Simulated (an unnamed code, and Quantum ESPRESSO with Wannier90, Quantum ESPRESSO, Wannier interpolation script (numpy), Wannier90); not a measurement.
**Do two codes agree on the Hall response of AgAu?**

Aim: run one cell of AgAu through two programs and see how far the Hall conductivities agree.

Calculated with the unnamed code, and Quantum ESPRESSO with Wannier90; PBEsol, plane waves, spinors with spin–orbit coupling; Wannier interpolation.

### 1. The starting structure

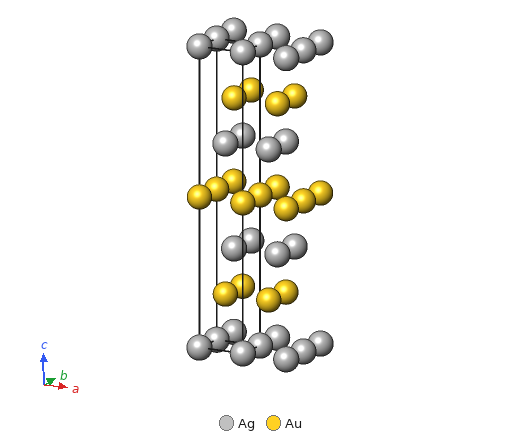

Start, viewed slightly off an axis; silver light grey, gold yellow. 2×2×1 cells are drawn. This picture shows the conventional cell, with its axes. Some periodic images of atoms are drawn too.

Coordinates:

```cif
data_structure
_symmetry_space_group_name_H-M 'P 1'
_symmetry_Int_Tables_number 1
_cell_length_a 5.0211
_cell_length_b 5.0211
_cell_length_c 5.0211
_cell_angle_alpha 33.751
_cell_angle_beta 33.751
_cell_angle_gamma 33.751
_cell_volume 34.82
loop_
_atom_site_label
_atom_site_type_symbol
_atom_site_fract_x
_atom_site_fract_y
_atom_site_fract_z
_atom_site_occupancy
Ag1 Ag 0.00000 0.00000 0.00000 1
Au2 Au 0.50000 0.50000 0.50000 1
```

The cell is taken from the Materials Project. The cell comes from a database of computed structures and need not be a phase that has been made.

### 2. SCF on spinors, the unnamed code

A spin Hall current needs spin–orbit coupling here, so the states are spinors from the start. The run fixes the density and the energy scale for the windows of the Wannier step. A path through the zone is solved too, as a test for the model.

Input file input.yaml:

```yaml
crystal:
  lattice:
    - [1.4575878671, 0.8415387474, 4.7306410783]
    - [-1.4575878671, 0.8415387474, 4.7306410783]
    - [0.0, -1.6830774949, 4.7306410783]
  atoms:
    - { symbol: Ag, position: [0.0, 0.0, 0.0] }
    - { symbol: Au, position: [0.5, 0.5, 0.5] }
kpoints:
  mp_grid: { grid: [8, 8, 8] }
  band_path:
    path:
      - [0.0, 0.0, 0.0]
      - [0.5, 0.5, 0.5]
      - [0.8122365143, 0.1877634857, 0.5]
      - [0.5, -0.1877634857, 0.1877634857]
      - [0.5, 0.0, 0.0]
      - [0.0, 0.0, 0.0]
    npoints: 15
scf:
  occupations: { method: fermi_dirac, width: 0.05 }
  n_extra_bands: 16
  max_iter: 120
hamiltonian:
  xc: pbesol
magnetization:
  noncollinear: true
  spin_orbit: true
output:
  write_bands: true
  eigenvalues: true
checkpoint:
  write: ck
```

Launch:

```console
> dft run input.yaml --threads 2 --pin off --max-ram 6144MiB --backend cpu --events-out ev --progress --plain --runs-dir out
```

Numbers of over 12 decimals in the logs are rounded to 6 here.

Output:

```text
[...]
k-point 0: bands = [... 34 lower, 15.7624, 15.7624, 16.3299, 16.3299, 17.5929, 17.5929, 21.6863, 21.6863, ... 12 higher]
  k-point 1: bands = [... 34 lower, 15.1672, 15.1672, 16.0055, 16.0055, 18.9146, 18.9146, 21.8832, 21.8832, ... 12 higher]
  k-point 2: bands = [... 34 lower, 15.4140, 15.4140, 15.8544, 15.8544, 20.3962, 20.3962, 23.1207, 23.1207, ... 12 higher]
  k-point 64: bands = [... 34 lower, 14.8959, 14.8959, 15.3064, 15.3064, 15.8580, 15.8580, 28.9209, 28.9209, ... 12 higher]
[key lines of the parts left out:]
SCF converged after 9 iterations
Magnetization: |M| = 0.0000 μB,  M = (+0.0000, +0.0000, +0.0000) μB
Free energy (F): -20568.445100 eV
Fermi energy:    18.213587 eV
```

Elapsed: 33 s, on 2 threads of Arm Neoverse N1, shared host; peak memory 0.53 GiB.

Numbers from this step:

```
Fermi energy : 18.21 eV
```

The run, held to time reversal, converged; its Fermi energy lies at 18.21 eV on this program's zero.

### 3. Wannier functions

The dense sums are done on a tight-binding model made from this coarse mesh. The frozen window covers the Fermi energy, where the model has to be best; the outer window reaches high to give the trial orbitals states to project on.

Trial orbitals: Ag 5s, Ag 5p, Ag 4d, Au 6s, Au 6p and Au 5d (36 spinor functions). The windows are counted from the Fermi energy of the run before: outer to 37.0 eV above it, frozen to 3.0 eV.

input.yaml, the sections that differ from step 2:

```yaml
kpoints:
  mp_grid: { grid: [8, 8, 8] }
checkpoint:
  read: ck
output:
  wannier:
    kmesh: [6, 6, 6]
    projections:
      - { species: Ag, l: s, shell: 5 }
      - { species: Ag, l: p, shell: 5 }
      - { species: Ag, l: d, shell: 4 }
      - { species: Au, l: s, shell: 6 }
      - { species: Au, l: p, shell: 6 }
      - { species: Au, l: d, shell: 5 }
    seedname: w
    disentanglement: { window: [9.28, 55.25], frozen_window: [9.28, 21.21] }
# crystal, scf, hamiltonian, magnetization: as in step 2
```

Output:

```text
[...]
Ag: the file doesn't list 5p, so it is added from the neutral free atom; the dataset's partial waves leave at most 1.1e-2 of an orbital's norm unspanned inside its sphere
Au: the file doesn't list 6p, so it is added from the neutral free atom; the dataset's partial waves leave at most 1.8e-2 of an orbital's norm unspanned inside its sphere
[...]
k-point 0: bands = [... 34 lower, 15.7624, 15.7624, 16.3300, 16.3300, 17.5929, 17.5929, 21.6863, 21.6863, ... 12 higher]
  k-point 1: bands = [... 34 lower, 15.1673, 15.1673, 16.0056, 16.0056, 18.9147, 18.9147, 21.8832, 21.8832, ... 12 higher]
  k-point 2: bands = [... 34 lower, 15.4140, 15.4140, 15.8544, 15.8544, 20.3962, 20.3962, 23.1207, 23.1207, ... 12 higher]
  k-point 64: bands = [... 34 lower, 14.8959, 14.8959, 15.3065, 15.3065, 15.8580, 15.8580, 28.9209, 28.9209, ... 12 higher]
[key lines of the parts left out:]
SCF converged after 3 iterations
Magnetization: |M| = 0.0000 μB,  M = (+0.0000, +0.0000, +0.0000) μB
Free energy (F): -20568.445100 eV
Fermi energy:    18.213611 eV
```

Wall time 2.1 min (2 threads); peak memory 1.5 GiB; 4 min of CPU time.

The run wrote the overlaps, projections and energies for the next step.

### 4. Interpolation on dense meshes

The spin Berry curvature peaks sharply where spin–orbit coupling splits states near the Fermi energy, so the sum is repeated on finer meshes, and a temperature smooths the occupation step.

A script picks the subspace from the projections, lowers the spread by a short descent, and takes spin and orbital operators from the orthonormalised projections. Pairs of states closer than 0.02 eV are damped in the spin and orbital sums (the key broadening serves the optics alone). Meshes are rounded to multiples of the Wannier mesh, and the results are averaged over the point group, which imposes its zeros and equalities. The tops of the windows are set anew from the energies on the Wannier mesh. The key l_leaves_out drops the listed p shells from the orbital operator. 

Input file berry.in:

```
seed = w
model = projections
fermi_energy = 18.21359
temperature = 100
threads = 2
electrons = 22
meshes = 18 18 18  36 36 36  48 48 48
reduce_mesh = true
outer_window = 9.28 55.14
frozen_window = 9.28 21.21
subspace_iterations = 15
spread_steps = 150
start = atomic
l_leaves_out = 2 5  # p shells of the metals
broadening = 0.1
bands_file = bands.tsv
path = 0 0 0  0.5 0.5 0.5  0.81223651 0.18776349 0.5  0.5 -0.18776349 0.18776349  0.5 -0 -0  0 0 0
check_window = 1.5
```

Launch:

```console
> python berry.py berry.in
```

Output:

```text
Wannier interpolation of Berry-phase quantities

 bands 88, functions 36, k-points 216 (6 6 6), neighbours 8
 states in the outer window: 64 to 70; frozen: 22 to 24
 subspace: Omega_I = 27.9413 A^2 after 15 iterations; least singular value of the projections 8.95e-02; spread descent 68 steps; share on the trial orbitals 0.9925
 total spread 45.4696 A^2
   n      centre (A)                     spread (A^2)
   1    0.0000    0.0000    0.0000     1.6423
   2    0.0000    0.0000    0.0000     1.6423
   3    0.0000    0.0000    0.0000     2.1139
   4    0.0000    0.0000    0.0000     2.1139
   5    0.0000    0.0000    0.0000     2.0091
   6    0.0000    0.0000    0.0000     2.0091
[...]
sums are averaged over 24 operations of the point group (12 with time reversal)
 Fermi level of the model for 22 electrons at 100 K: 18.3196 eV (+106 meV from the typed one)

 bands on the path within 1.5 eV of the Fermi level: miss against the run's own, r.m.s. 8.0 meV, largest 24 meV (148 levels)
 model ready after 69 s

 anomalous Hall conductivity at the Fermi level (S/cm)
   mesh            T = 0: yz          zx          xy    |  T: yz          zx          xy       seconds   points summed
   18   18   18          0.0         0.0         0.0  |         0.0         0.0         0.0      15.8      5832
   36   36   36          0.0         0.0         0.0  |         0.0         0.0         0.0      18.0      6912
   48   48   48          0.0         0.0         0.0  |         0.0         0.0         0.0      36.9     14040
 mesh 18 18 18: spin Hall z:xy x:yz y:zx     235.9     243.8     243.6; orbital      99.0     -81.8       8.2; Nernst   0.000   0.000   0.000
 mesh 36 36 36: spin Hall z:xy x:yz y:zx     235.4     246.9     247.0; orbital     102.1     -85.7       8.7; Nernst   0.000   0.000   0.000
 mesh 48 48 48: spin Hall z:xy x:yz y:zx     235.7     246.0     246.0; orbital      91.7     -85.3       0.7; Nernst   0.000   0.000   0.000
 largest part removed by the averaging on the shifted mesh 18 18 18 (noise of model and mesh): ahc 0, shc 5, ohc 7

 at the Fermi level, T = 100 K: states below 22.006, density of states 0.648 /eV a cell
[...]
plasma energies xx yy zz (eV):    9.007    9.007    8.490
[...]
spin Hall conductivity ((hbar/e) S/cm); rows current, columns field
   x         4.7        0.0        0.0
             0.0       -4.7      246.0
             0.0     -246.0        0.0
   y         0.0       -4.7     -246.0
            -4.7        0.0        0.0
           246.0        0.0        0.0
   z         0.0      235.7        0.0
          -235.7        0.0        0.0
             0.0        0.0        0.0
 orbital (atom-centred) Hall conductivity ((hbar/e) S/cm); rows current, columns field
   x         1.8        0.0        0.0
             0.0       -1.8      -85.3
             0.0       -0.7        0.0
   y         0.0       -1.8       85.3
            -1.8        0.0        0.0
             0.7        0.0        0.0
   z         0.0       91.7        0.0
           -91.7        0.0        0.0
             0.0        0.0        0.0
[...]
done after 140 s
```

It took 2.3 min on 2 threads; peak memory 1 GiB.

Counting electrons on the dense mesh moves the Fermi energy by +106 meV from the typed one; the mesh and smearing of the self-consistent run and the miss of the model all enter. All sums of the script use the moved value.

The model follows the run's bands within 1.5 eV of the Fermi energy to 8.0 meV r.m.s. and 24 meV at worst, inside the 50 and 400 meV that were set as limits.

On the meshes from coarse to fine the spin Hall component z:xy at 100 K reads 236, 235 and 236 (hbar/e) S/cm. The last step changes it by under 1 %, so at the Fermi energy the sum has settled for this model.

T = 100 K, mesh [48, 48, 48]. The spin Hall conductivity by shift of the Fermi energy, zero at the neutral filling; values in (hbar/e) S/cm:

```tsv
shift of the Fermi energy (eV)	z:xy	x:yz	y:zx
-1.4	831	389	390
-1.2	660	362	367
-1.0	530	341	346
-0.8	430	320	324
-0.6	356	301	304
-0.4	304	278	281
-0.2	263	263	264
0.0	236	246	246
0.2	223	225	223
0.4	234	199	193
0.6	272	172	162
0.8	356	138	122
1.0	464	128	106
1.2	594	158	130
1.4	614	209	181
```

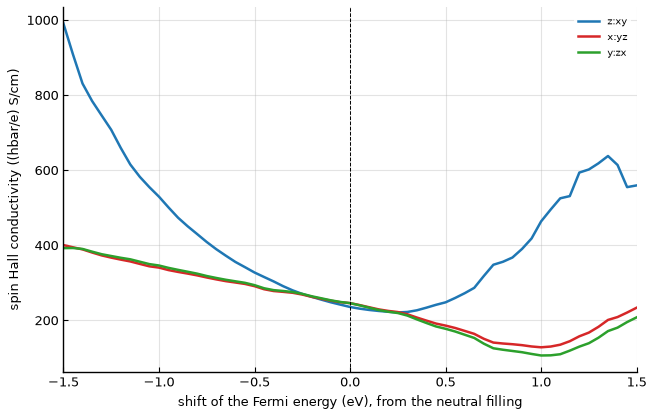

Spin Hall conductivity, plotted against shift of the Fermi energy.

### 5. The state with spin–orbit coupling, Quantum ESPRESSO

The second program starts from the same cell.

Input file scf.in:

```
&control
  calculation = 'scf', prefix = 'w', outdir = './tmp', pseudo_dir = './pseudo'
/
&system
  ibrav = 0, nat = 2, ntyp = 2
  ecutwfc = 84
  occupations = 'smearing', smearing = 'fd', degauss = 0.003675
  nbnd = 55
  noncolin = .true., lspinorb = .true.
/
&electrons
  conv_thr = 1e-09, mixing_beta = 0.4, mixing_mode = 'plain', electron_maxstep = 100
/
CELL_PARAMETERS angstrom
 1.45758787 0.84153875 4.73064108
 -1.45758787 0.84153875 4.73064108
 0.00000000 -1.68307749 4.73064108
ATOMIC_SPECIES
 Ag 1.0 Ag.upf
 Au 1.0 Au.upf
ATOMIC_POSITIONS crystal
 Ag 0.00000000 0.00000000 0.00000000
 Au 0.50000000 0.50000000 0.50000000
K_POINTS automatic
 10 10 10 0 0 0
```

Launch:

```console
> OMP_NUM_THREADS=1 mpirun -n 2 pw.x -nk 2 -in scf.in > scf.out
```

Output:

```text
[excerpt: banner, timings and solver notes left out]
Program PWSCF v.7.5 starts
     bravais-lattice index     =            0
     lattice parameter (alat)  =       9.4886  a.u.
     unit-cell volume          =     234.9507 (a.u.)^3
     number of atoms/cell      =            2
     number of atomic types    =            2
     number of electrons       =        38.00
     number of Kohn-Sham states=           55
[...]
Called by electrons:
     Called by c_bands:
     Called by *egterg:
     Called by h_psi:
     General routines
     Parallel routines
=------------------------------------------------------------------------------=
   JOB DONE.
=------------------------------------------------------------------------------=
=------------------------------------------------------------------------------=
   JOB DONE.
=------------------------------------------------------------------------------=
[key lines of the parts left out:]
!    total energy              =    -605.08904120 Ry
the Fermi energy is    18.3172 ev
convergence has been achieved in   9 iterations
```

Read from the output:

* Fermi energy: 18.32 eV

The run, held to time reversal, converged; its Fermi energy lies at 18.32 eV on this program's zero.

### 6. Non-self-consistent run

This interface needs every point of a uniform mesh, without symmetry, and many empty states for the outer window.

Input file nscf.in:

```
&control
  calculation = 'nscf', prefix = 'w', outdir = './tmp', pseudo_dir = './pseudo', verbosity = 'low'
/
&system
  ibrav = 0, nat = 2, ntyp = 2
  ecutwfc = 84
  occupations = 'smearing', smearing = 'fd', degauss = 0.003675
  nbnd = 90
  noncolin = .true., lspinorb = .true.
  nosym = .true., noinv = .true.
/
&electrons
  conv_thr = 1e-09, mixing_beta = 0.4, mixing_mode = 'plain', electron_maxstep = 100, diago_full_acc = .true.
/
CELL_PARAMETERS angstrom
 1.45758787 0.84153875 4.73064108
 -1.45758787 0.84153875 4.73064108
 0.00000000 -1.68307749 4.73064108
ATOMIC_SPECIES
 Ag 1.0 Ag.upf
 Au 1.0 Au.upf
ATOMIC_POSITIONS crystal
 Ag 0.00000000 0.00000000 0.00000000
 Au 0.50000000 0.50000000 0.50000000
K_POINTS crystal
216
 0.0000000000 0.0000000000 0.0000000000 0.00462963
 0.0000000000 0.0000000000 0.1666666667 0.00462963
 0.0000000000 0.0000000000 0.3333333333 0.00462963
 ... (the rest of the uniform mesh)
```

Launch:

```console
> OMP_NUM_THREADS=1 mpirun -n 2 pw.x -nk 2 -in nscf.in > nscf.out
```

Output:

```text
[excerpt: banner, timings and solver notes left out]
[banner, memory and clock lines left out]
     bravais-lattice index     =            0
     lattice parameter (alat)  =       9.4886  a.u.
     unit-cell volume          =     234.9507 (a.u.)^3
     number of atoms/cell      =            2
     number of atomic types    =            2
     number of electrons       =        38.00
     number of Kohn-Sham states=           90
     kinetic-energy cutoff     =      84.0000  Ry
     charge density cutoff     =     336.0000  Ry
[...]
Dense  grid:    24383 G-vectors     FFT dimensions: (  60,  60,  60)
     The potential is recalculated from file :
     ./tmp/w.save/charge-density
     Starting wfcs are   40 randomized atomic wfcs +   50 random wfcs
     Band Structure Calculation
     End of band structure calculation
     Number of k-points >= 100: set verbosity='high' to print the bands.
     the Fermi energy is    18.2446 ev
     (compare with:    18.3172 eV, computed in scf)
     XML data file, pseudopotentials, collected wavefunctions
```

### 7. Overlaps, projections and spin matrices

Overlaps between neighbouring points give spreads and the position operator; the spin matrices serve the spin current.

Input file pw2wan.in:

```
&inputpp
  outdir = './tmp', prefix = 'w', seedname = 'w'
  write_mmn = .true., write_amn = .true., write_spn = .true., spn_formatted = .true.
/
```

Launch:

```console
> OMP_NUM_THREADS=1 mpirun -n 2 pw2wannier90.x -in pw2wan.in > pw2wannier90.out
```

Output:

```text
[excerpt: banner, timings and solver notes left out]
[banner, memory and clock lines left out]
     Reading nscf_save data
     ./tmp/w.save/
     IMPORTANT: XC functional enforced from input :
     Exchange-correlation= PBESOL
                           (   1   4  10   8   0   0   0)
     Any further DFT definition will be discarded
     Please, verify this is what you really want
     Reading collected, re-writing distributed wavefunctions
      Spin CASE ( non-collinear )
  Wannier mode is: standalone
  -----------------
  *** Reading nnkp
  -----------------
[...]
0.000000    0.000000    0.000000  1  1  1    1.000000
[... cut ...]
  *** Compute  A projections
  Number of local k points =      216
  AMN calculated
  ---------------
  *** Compute  M
  ---------------
  Number of local k points =      216
  MMN calculated
  ------------------
  *** Compute  Spin
  ------------------
  Number of local k points =      216
  SPIN calculated
  *** Orbital terms are not computed
  *** SHC terms are not computed
  ----------------
  *** Write bands
  ----------------
  *** Plot info is not printed
  *** Parity info is not printed
  ------------
  *** Stop pp
  ------------
     Internal routines:
     Internal routines:
```

Hardware: 2 MPI ranks.

### 8. Wannier90

The subspace is chosen for smoothness across the zone with the frozen states kept; with no localisation steps the functions are the projections of the trial orbitals on that subspace.

Input file w.win:

```
num_wann = 36
num_bands = 74
exclude_bands = 1-16
dis_win_max = 57.05
dis_froz_max = 21.32
dis_num_iter = 100
dis_conv_tol = 1e-7
dis_mix_ratio = 0.8
num_iter = 0
conv_tol = 1e-6
conv_window = 4
num_print_cycles = 50
guiding_centres = true
spinors = true
spn_formatted = true
write_u_matrices = true
begin projections
f=0.000000,0.000000,0.000000:s;p;d
f=0.500000,0.500000,0.500000:s;p;d
end projections
begin unit_cell_cart
ang
 1.45758787 0.84153875 4.73064108
 -1.45758787 0.84153875 4.73064108
 0.00000000 -1.68307749 4.73064108
end unit_cell_cart
begin atoms_frac
Ag 0.00000000 0.00000000 0.00000000
Au 0.50000000 0.50000000 0.50000000
end atoms_frac
mp_grid = 6 6 6
begin kpoints
 0.0000000000 0.0000000000 0.0000000000
 0.0000000000 0.0000000000 0.1666666667
 0.0000000000 0.0000000000 0.3333333333
 ... (the rest of the uniform mesh)
end kpoints
```

Launch:

```console
> OMP_NUM_THREADS=1 mpirun -n 2 wannier90.x w > wannier90.out
```

Output:

```text
[excerpt: banners, tables of k-points and intermediate centres left out]
                                    SYSTEM
                                    ------
                              Lattice Vectors (Ang)
                    a_1     1.457588   0.841539   4.730641
                    a_2    -1.457588   0.841539   4.730641
                    a_3     0.000000  -1.683077   4.730641
                   Unit Cell Volume:      34.81610  (Ang^3)
                        Reciprocal-Space Vectors (Ang^-1)
                    b_1     2.155337   1.244384   0.442730
[...]
 All done: wannier90 exiting
```

This step gave:

| Quantity | Value |
| --- | --- |
| gauge-invariant spread | 26.90 Å² |
| diagonal spread | 9.28e-4 Å² |
| off-diagonal spread | 19.88 Å² |
| total spread | 46.78 Å² |

Interpolated by postw90 (geninterp) along a path through the zone, the model misses the run's bands near the Fermi energy by 23 meV r.m.s. (56 meV at most).

(Part 1 of 2 ends here.)

[Logs and program files are shortened in this print: banners, set-up blocks, solver, clock and traceback lines can be left out without a mark of their own.]

[Logs are printed without paths, hosts, clocks, repeated set-up lines and the standing remarks that a program may print on its own settings, such as how far it seeks lower states.]

[Hosts, paths, dates, database ids (printed as entryN), source tags and the programs' standing remarks are cut or masked in the printed files.]

[Where a cell is said to come from a database of computed structures, the database is the Materials Project.]

[Lattice constants of own cells that a recipe calls measured were typed without a cited source.]
